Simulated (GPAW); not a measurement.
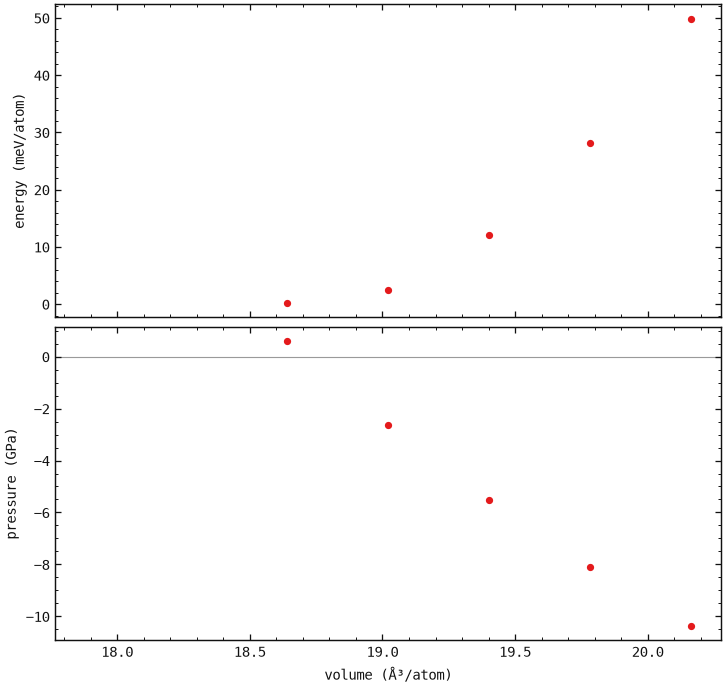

The figure shows the energy and pressure against volume for SrIr₂, space group Fd-3m (No. 227).

Starting cell:
```cif
data_structure
_symmetry_space_group_name_H-M 'P 1'
_symmetry_Int_Tables_number 1
_cell_length_a 5.4447
_cell_length_b 5.4447
_cell_length_c 5.4447
_cell_angle_alpha 60.000
_cell_angle_beta 60.000
_cell_angle_gamma 60.000
_cell_volume 114.13
loop_
_atom_site_label
_atom_site_type_symbol
_atom_site_fract_x
_atom_site_fract_y
_atom_site_fract_z
_atom_site_occupancy
Ir1 Ir 0.12500 0.62500 0.12500 1
Ir2 Ir 0.12500 0.12500 0.62500 1
Ir3 Ir 0.62500 0.12500 0.12500 1
Ir4 Ir 0.12500 0.12500 0.12500 1
Sr1 Sr 0.75000 0.75000 0.75000 1
Sr2 Sr 0.50000 0.50000 0.50000 1
```

Method: PAW DFT in plane waves, on a grid or in atomic orbitals, no spin polarisation; energies at scaled volumes of the given cell, shape and fractions fixed, counted from the fit's minimum, third-order Birch-Murnaghan fit (GPAW 26.7.0). Level: MS2.

```csv
setting,value
k mesh,4×4×4
occupations,Fermi–Dirac
smearing width,0.05 eV
potentials,GPAW PAW data sets (gpaw data 1.2.1)
wave cutoff,600 eV
program settings,basis pw
```

The points at volume 17.88 Å³/atom and 18.26 Å³/atom are left out of the plot. What values does the calculation give there?

```tsv
volume (Å³/atom)	energy (meV/atom)	pressure (GPa)
17.88	21.09	8.35
18.26	6.04	4.24
```

Note: coarse k mesh; the fit and the printed pressures don't fully agree, or the minimum lies near the end of the range.

Run time: the MS2 equation of state behind this (6 atoms in its input) took 18 min on one thread of Arm Neoverse V1. The host was shared with other jobs.
